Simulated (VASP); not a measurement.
# TlBi2: pressure against volume scale, fitted and tested on a withheld row

System: TlBi2, 1 Tl and 2 Bi in the cell, space group P6/mmm. From the study “TlBi2: structure and properties in VASP”.

Method: rev-vdW-DF2; plane waves and PAW (Tl_d, Bi_d) (VASP 6.6.1). Settings shared by all rows: PAW datasets (Tl_d, Bi_d), PAW release PBE 64, 5×5×7 k-mesh, ENCUT 400 eV, ISMEAR 1, SIGMA 0.2 eV. Spin-orbit coupling is left out, and with elements this heavy it would split and shift bands near the Fermi level. The k-sampling is coarse for a metal, so the Fermi level, pressures and the shape of the cell carry errors. With an odd electron count and no spin the cell is a metal by construction. Modes at Γ alone can't show that the crystal is stable at other wave vectors. No search among competing phases was made, and a listed structure need not be the one stable at ambient conditions. All values are for a static lattice at zero temperature.

Results; the value marked ? is withheld:

```csv
volume scale,pressure (GPa)
0.94,3.226
0.96,2.014
0.98,0.937
1,?
1.02,-0.867
1.04,-1.618
1.06,-2.275
```

Fit the rows given and predict the pressure at volume scale = 1.

**Law.** The bulk modulus is B = −dP/d ln V, and it changes with volume, so the pressure is fitted as a parabola in u = ln(V/1). In symbols, P = c0 + c1 u + c2 u², with pressure in GPa.

**Fit.** Least squares on 6 rows gives c0 = -0.020948, c1 = -45.2979 and c2 = 114.764.

```csv
volume scale,u,computed,fit,computed − fit
0.94,-0.061875,3.226,3.2213,0.0047
0.96,-0.040822,2.014,2.0194,-0.0054
0.98,-0.020203,0.937,0.9410,-0.0040
1.02,0.019803,-0.867,-0.8730,0.0060
1.04,0.039221,-1.618,-1.6210,0.0030
1.06,0.058269,-2.275,-2.2708,-0.0042
```

At V = 1, where u = 0, the slope gives B = −dP/d ln V = 45.3 GPa. The fit crosses zero pressure at u = -4.6e-4, V = 0.9995.

Shape and fractional positions are held, so this modulus can lie above that of a cell free to relax.

**Prediction.** At volume scale = 1, u = 0, so the law predicts -0.0209 GPa. The computed value is -0.018 GPa, 0.0029 above the prediction. The row lies between fitted rows, so this is an interpolation. The miss is smaller than the rms residual of the fit, 0.0047.

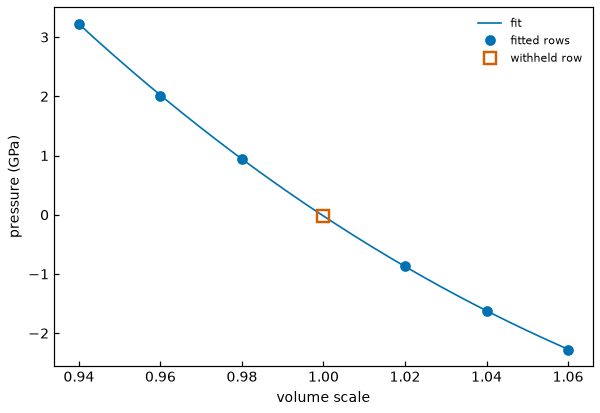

The rows, the fitted law and the withheld row.

Measured cost of this study's runs, whether or not they are used above (VASP, SCF, rev-vdW-DF2, TlBi2, 3 atoms, k-mesh 5×5×7, cutoff 400 eV): 7 runs, 32 to 35 s each, on 2 MPI ranks of Intel Xeon 6975P-C (Granite Rapids), shared host.

[Lines on the potential files, build, host, timing and source positions are cut from VASP's logs without a mark.]

[Logs are printed without paths, hosts, clocks, repeated set-up lines and the standing remarks that a program may print on its own settings, such as how far it seeks lower states.]

[Hosts, paths, dates, database ids (printed as entryN), source tags and the programs' standing remarks are cut or masked in the printed files.]

[A measured line is paired with the nearest computed mode of its activity, which favours agreement.]

[In band tables of VASP the shares of atoms and orbitals are scaled to a sum of 1 inside the atoms' spheres.]
